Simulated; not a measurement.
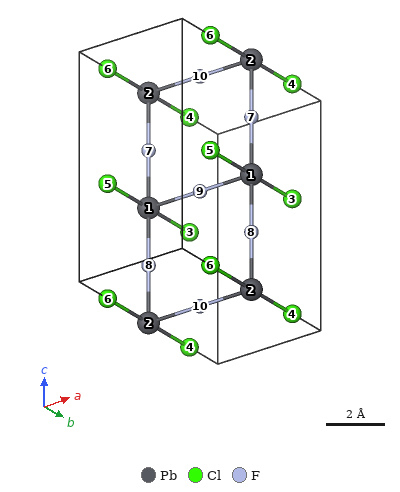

**Figure 1.** The structure (ball-and-stick view of the cell of the calculation, seen at an oblique angle; atoms are numbered from 1 in the order of the input). An atom can appear more than once, as a periodic image. Near neighbours in the periodic cell (some may lie outside the picture): Pb has 2 Cl at 2.38 Å and 4 F at 2.21 Å; Cl has 1 Pb at 2.38 Å; F has 2 Pb at 2.21 Å.

Single-point calculation of PbCl2F2

System: PbCl2F2 (P4/mmm, 10 atoms in the cell).
Method: DFT PBE+D3(BJ), scalar-relativistic, plane waves, PAW, no spin polarisation.

The structure was made by a generator, so it may or may not be a known phase. Figures and captions count atoms from 1; the log counts them from 0 in places.

Input:
```yaml
crystal:
  lattice:
    - [-4.4264823763, 0.0, 0.0]
    - [0.0, 0.0, -8.0596671078]
    - [0.0, -8.8529647526, 0.0]
  atoms:
    - { symbol: Pb, position: [1.0, 0.5, 0.5] }
    - { symbol: Pb, position: [0.0, 0.5, 0.0] }
    - { symbol: Cl, position: [1.0, 0.795665509, 0.5] }
    - { symbol: Cl, position: [0.0, 0.795665509, 0.0] }
    - { symbol: Cl, position: [1.0, 0.204334491, 0.5] }
    - { symbol: Cl, position: [0.0, 0.204334491, 0.0] }
    - { symbol: F, position: [1.0, 0.5, 0.75] }
    - { symbol: F, position: [1.0, 0.5, 0.25] }
    - { symbol: F, position: [0.5, 0.5, 0.5] }
    - { symbol: F, position: [0.5, 0.5, 1.0] }
basis:
  ecutwfc: 420
kpoints:
  mp_grid: { grid: [4, 2, 2] }
hamiltonian:
  xc: pbe
  dispersion: d3bj
scf:
  occupations: { method: gaussian, width: 0.1 }
  lower_state_search: "off"
output:
  forces: true
  stress: true
  eigenvalues: true
```

Machine: 1 thread of Intel Xeon @ 2.50GHz (Skylake/Cascade Lake), 189 GiB of memory available, shared host.

Launched with:
```bash
dft run input.yaml --threads 1 --pin off --max-ram 2560MiB --backend cpu --events-out ev --progress --plain --runs-dir out
```

Output:
```
Engine: dft, x86_64-unknown-linux-gnu
Pseudopotentials: kind: paw
Pseudopotential: Pb, paw, valence charge 14, recommended cutoff 420 eV (normal), Pb.paw
Pseudopotential: Cl, paw, valence charge 7, recommended cutoff 420 eV (normal), Cl.paw
Pseudopotential: F, paw, valence charge 7, recommended cutoff 420 eV (normal), F.paw
Functional definition: PBE
  parameter kappa = 0.804
  parameter beta = 0.06672455060314922
  exchange = pbe_x(kappa = kappa, mu = beta*pi^2/3)
  correlation = pbe_c(beta = beta)
Crystal: 10 atoms, lattice volume = 315.838 Å³
Basis set: ecut = 420 eV, 6161 PW (Γ), exchange–correlation on 60×108×120 points (8 copies of the dense FFT grid, shifted against one another)
Bands: 52, of which v1, the nominal top of the filled ones, is band 42 counted from 1 (41 counted from 0)
Symmetry: 16 space group operations
Space group: P4/mmm (ITA 123), of the structure as read, at distance tolerance 6.8e-5 Å
k-points: 12 of 16
Non-local potential: Pb, projectors of the file, l = 0: 2, l = 1: 2, l = 2: 2, l = 3: 2
Non-local potential: Cl, projectors of the file, l = 0: 2, l = 1: 2, l = 2: 2
Non-local potential: F, projectors of the file, l = 0: 2, l = 1: 2, l = 2: 1
PAW form: soft (Blöchl's): semilocal exchange-correlation on the pseudo side does not see the compensation charge
PAW one-centre angular grid: Pb, 590 points (default); XC on 64 Gauss nodes
PAW one-centre angular grid: Cl, 110 points (default); XC on 64 Gauss nodes
PAW one-centre angular grid: F, 110 points (default); XC on 64 Gauss nodes
Initial density: superposition of atomic densities (neutral atoms: chi_scale 0, normalization atom), corrected by the library's trained network
Initial wavefunctions: pseudopotential atomic-orbital guess
Functional: x = pbe(κ = 0.804, μ = 0.2195149727645171), c = pbe(β = 0.06672455060314922)
SCF iter   1: F=—  HF=-31367.127276 eV  |F-HF|=—  |Δ(HF+E_count)|=         —  Δρ=2.60e-3  dr2=1.79e-2  ethr=1.77e-3  ⟨swp⟩=7.2  Hψ=2838  notcnv=0  defer=16
preconditioner: auto → Resta (q_TF=auto, 2.188 Å⁻¹)  ε∞=2.6  [insulator: Δε(μ)=1.074 eV  Ē_g=15.234 eV  σ=0.100 eV  W_gap=1.00  n_scr=60 (ndim 8)  ℏωp=19.1 eV  f_vac=0.363  D(μ)=0.00/eV (n_scr^D=0)  ε∞_Penn≈2.6  vacuum switching on, ρ_ref=1.7e-2 e/Å³]
SCF iter   2: F=—  HF=-31367.130986 eV  |F-HF|=—  |Δ(HF+E_count)|=   3.71e-3  Δρ=1.13e-3  dr2=4.17e-3  ethr=2.13e-5  ⟨swp⟩=2.0  Hψ=1267  notcnv=0  defer=39
SCF iter   3: F=—  HF=-31367.132400 eV  |F-HF|=—  |Δ(HF+E_count)|=   1.41e-3  Δρ=7.04e-4  dr2=1.54e-3  ethr=4.97e-6  ⟨swp⟩=2.0  Hψ=872  notcnv=0  defer=17
automatic band count: iteration 3 solves 50 bands in place of 52: the levels show a gap, and the empty bands left out lie too high to hold charge; the band table lists the bands solved (type scf.n_extra_bands for more)
SCF iter   4: F=—  HF=-31367.132191 eV  |F-HF|=—  |Δ(HF+E_count)|=   2.09e-4  Δρ=1.33e-4  dr2=6.33e-5  ethr=1.84e-6  ⟨swp⟩=2.0  Hψ=828  notcnv=0  defer=17
SCF iter   5: F=—  HF=-31367.132310 eV  |F-HF|=—  |Δ(HF+E_count)|=   1.20e-4  Δρ=3.34e-5  dr2=4.17e-6  ethr=7.54e-8  ⟨swp⟩=2.0  Hψ=974  notcnv=0  defer=17
SCF iter   6: F=—  HF=-31367.132311 eV  |F-HF|=—  |Δ(HF+E_count)|=   2.68e-7  Δρ=1.54e-5  dr2=5.06e-7  ethr=4.96e-9  ⟨swp⟩=2.0  Hψ=840  notcnv=0  defer=17
SCF iter   7: F=-31367.132311 eV  HF=-31367.132311 eV  |F-HF|=3.32e-9  |Δ(HF+E_count)|=   1.89e-8  Δρ=3.30e-6  dr2=2.95e-8  ethr=1.19e-10  ⟨swp⟩=12.5  Hψ=2943  notcnv=0
SCF 1 converged in 7 iterations: F = -31367.132311 eV  dr2 = 2.95e-8
  greatest PAW one-centre occupation: 0.987 electrons in one spin orbital (limit 2), on the Pb atom at site 1 (counted from 0), in its partial waves of l = 2
SCF converged after 7 iterations
Free energy (F): -31367.132311 eV
Harris-Foulkes:  -31367.132311 eV  (|F-HF|=3.32e-9)
Internal energy: -31367.132311 eV  (E = F + TS)
E sigma→0 (E₀):  -31367.132311 eV
Fermi energy:    -0.866875 eV
--- Per-component energies (eV) ---
  E_band       = -788.154883
  E_kinetic    = 2042.641156
  E_local      = -10783.634282  (includes V_loc(G=0)·N_el)
  E_nonlocal   = 1117.392236
  E_hartree    = 4466.882839
  E_xc         = -1175.757165
  E_vxc        = -1145.541831  (∫ρ·V_xc dr)
  E_paw        = -24270.558703  (= ΣΔE_a)
  E_vpaw       = -952.784174  (= ΣTr[D̂ρ^β])
  E_aug_tail   = 0.008658  (compensation charges beyond the density's cutoff)
  E_ewald      = -2763.110702
  E_disp       = -0.996348  (pairwise vdW)
  E_smearing   = -0.000000  (= −TS)
  E_closure    = -0.000000  (closes the sum)
  Σ components = -31367.132311   (vs F -31367.132311, Δ=0.00e0)
--- Forces (eV/Å), atoms counted from 1 ---
  atom   1  Pb     0.00000000    -0.00000000     0.00000000
  atom   2  Pb    -0.00000000     0.00000000     0.00000000
  atom   3  Cl    -0.00000000     0.00000000     0.05613764
  atom   4  Cl     0.00000000     0.00000000     0.05613764
  atom   5  Cl     0.00000000     0.00000000    -0.05613764
  atom   6  Cl     0.00000000     0.00000000    -0.05613764
  atom   7  F      0.00000000     0.00000000     0.00000000
  atom   8  F      0.00000000     0.00000000     0.00000000
  atom   9  F      0.00000000     0.00000000     0.00000000
  atom  10  F      0.00000000    -0.00000000     0.00000000
  max |Σ_I F_I| component: 6.94e-18 eV/Å
--- Stress (GPa, compression-positive) ---
       -0.019486       0.000000       0.000000
        0.000000      -0.019495       0.000000
        0.000000       0.000000       0.029738
  P = ⅓ Tr σ = -0.0031 GPa (-0.031 kbar)
--- Band table (eV; the first three rows and the last of 12) ---
  k-point 0: bands = ["-22.7569", "-22.6909", "-22.6296", "-22.4263", "-17.2714", "-17.1874", "-16.5597", "-16.5384", "-16.5384", "-16.5379", "-16.4942", "-16.4741", "-16.3830", "-15.8846", "-14.2082", "-14.1813", "-13.8328", "-13.7369", "-8.0852", "-6.4766", "-5.9085", "-5.9085", "-5.8007", "-4.3194", "-3.9916", "-3.6444", "-3.4670", "-3.3186", "-3.3185", "-3.2912", "-3.2768", "-2.8291", "-2.7349", "-2.5455", "-2.1455", "-1.6514", "-1.6514", "-1.6280", "-1.5676", "-1.4414", "-1.4414", "-1.4064", "-0.3361", "0.8396", "5.2836", "5.8725", "7.4745", "7.6940", "7.8790", "7.9505"]
  k-point 1: bands = ["-22.7068", "-22.7068", "-22.5503", "-22.5503", "-17.2182", "-17.2182", "-16.5491", "-16.5491", "-16.5381", "-16.5381", "-16.4842", "-16.4842", "-16.1370", "-16.1370", "-14.1948", "-14.1948", "-13.7916", "-13.7916", "-7.6577", "-7.6577", "-5.8548", "-5.8548", "-4.1803", "-4.1803", "-4.1768", "-4.1768", "-3.3385", "-3.3385", "-3.3054", "-3.3054", "-3.2731", "-3.2731", "-2.6522", "-2.6522", "-1.8997", "-1.8997", "-1.6395", "-1.6395", "-1.5050", "-1.5050", "-1.4240", "-1.4240", "0.0833", "0.0833", "6.3609", "6.3609", "6.7128", "6.7128", "7.8258", "7.8258"]
  k-point 2: bands = ["-22.7569", "-22.6909", "-22.6296", "-22.4263", "-17.2637", "-17.1777", "-16.5598", "-16.5384", "-16.5384", "-16.5379", "-16.4942", "-16.4741", "-16.3814", "-15.8846", "-14.3567", "-14.3282", "-13.6943", "-13.5871", "-7.9436", "-6.2010", "-5.9079", "-5.9079", "-5.7999", "-4.7308", "-4.4678", "-3.6399", "-3.4819", "-3.3187", "-3.3187", "-3.2911", "-3.2772", "-3.1004", "-3.0126", "-2.3770", "-1.9439", "-1.7852", "-1.6095", "-1.6095", "-1.5691", "-1.4908", "-1.4908", "-1.4734", "0.7221", "1.5714", "5.4632", "5.9601", "6.6398", "7.0960", "7.8897", "7.9895"]
  k-point 11: bands = ["-22.5626", "-22.5626", "-22.4251", "-22.4251", "-17.2750", "-17.2750", "-16.5874", "-16.5874", "-16.5595", "-16.5595", "-16.5486", "-16.5486", "-16.5049", "-16.5049", "-14.3146", "-14.3146", "-13.8081", "-13.8081", "-8.7161", "-8.7161", "-4.4026", "-4.4026", "-4.3248", "-4.3248", "-3.7486", "-3.7486", "-3.4702", "-3.4702", "-3.2577", "-3.2577", "-3.0695", "-3.0695", "-2.2733", "-2.2733", "-1.9477", "-1.9477", "-1.7561", "-1.7561", "-1.6663", "-1.6663", "-1.6504", "-1.6504", "1.8746", "1.8746", "5.4041", "5.4041", "6.6875", "6.6875", "7.1091", "7.1091"]
```

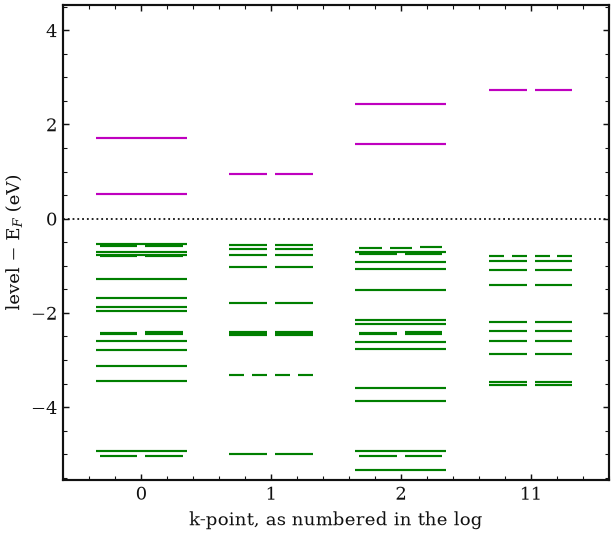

**Figure 2.** Kohn–Sham levels near the Fermi level (dotted) at the few k-points that the log prints; levels within 0.02 eV of each other stand side by side. Among these points the highest filled and lowest empty levels are 1.07 eV apart, which is the gap on the mesh.

Key numbers:

```csv
quantity,value
outcome,converged
space group (tolerance 0.01 Å),P4/mmm (123)
electrons treated,84
free energy,−31367.1323 eV
Fermi energy,−0.867 eV
gap on the k-point mesh,1.07 eV
pressure,0.00 GPa
largest force (length of the vector),0.056 eV/Å
wall time,23 s
peak memory,0.56 GiB
```

Spin–orbit coupling is left out, which matters for Pb.
